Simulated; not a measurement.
# How the lattice of CdF₂ takes up heat

CdF₂, cubic, space group Fm3̄m (No. 225), a = 5.297 Å. The phonons behind the curve were computed with LDA by density-functional perturbation theory on 4 × 4 × 4 wavevectors (a plane-wave cutoff of 420 eV and 8 × 8 × 8 k-points).

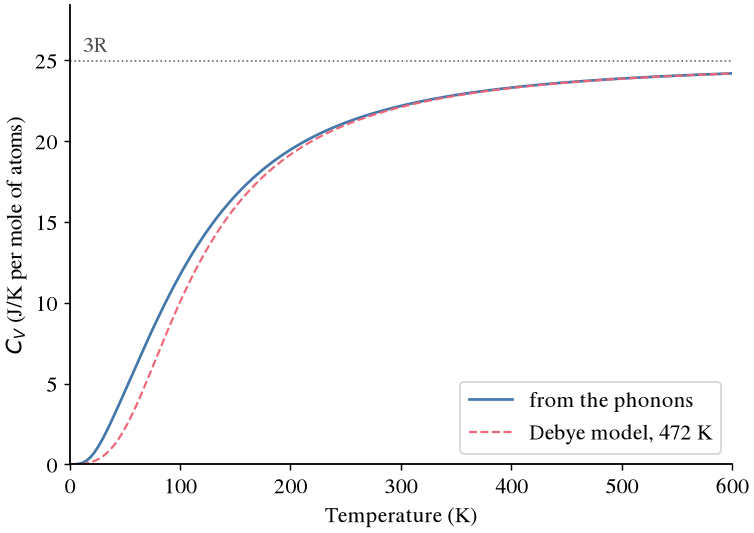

At 300 K the heat capacity is 22.2 J/K per mole of atoms, 89 % of the classical 3R = 24.9. It passes half of the classical value at 106 K. The highest phonon frequency is 414 cm⁻¹, which corresponds to 595 K: far below that temperature the stiffest modes are hardly excited. The dashed line is a Debye model with 472 K, taken from the second moment of the spectrum. It departs most near 64 K, where it is 2.5 J/K lower than the sum over the computed modes. All of this is harmonic, at constant volume.

The run (DFPT phonons, LDA, CdF2, 3 atoms, k-mesh 8×8×8, cutoff 420 eV, q-mesh 4×4×4) took 1.8 min on 4 threads of Arm Neoverse V2, shared host.
